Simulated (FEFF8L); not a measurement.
# EXAFS of Nb₃Sn at the Nb K edge

Nb₃Sn in the cubic space group Pm3̄n, with a = 5.282 Å. The EXAFS of the Nb atoms was computed with FEFF from the structure: scattering paths within 5.5 Å, amplitude factor 0.9. Left: the oscillations, weighted by k². Right: the size of their Fourier transform over k from 3 to 14.5 1/Å. Ticks at the foot mark the neighbours' distances.

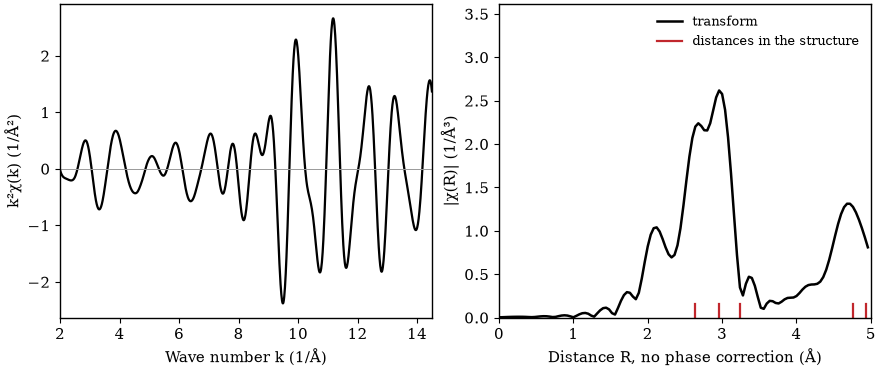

The nearest neighbours are two Nb at 2.64 Å, four Sn at 2.95 Å, eight Nb at 3.23 Å and four Sn at 4.76 Å. The transform's peaks needn't stand at these distances: no phase correction is made, shells interfere, scattering over several neighbours adds peaks of its own, and a heavy neighbour alone can give two peaks. The highest peak lies at 2.97 Å. Thermal motion is put in for 77 K by a Debye model, whose Debye temperature of 270 K is assumed. One Debye temperature serves for all pairs, so stiff bonds are damped too much and soft ones too little.

Measured cost: 14 s on 1 thread of Arm Neoverse N1, shared host (FEFF8L, EXAFS paths, Nb3Sn, core hole full).
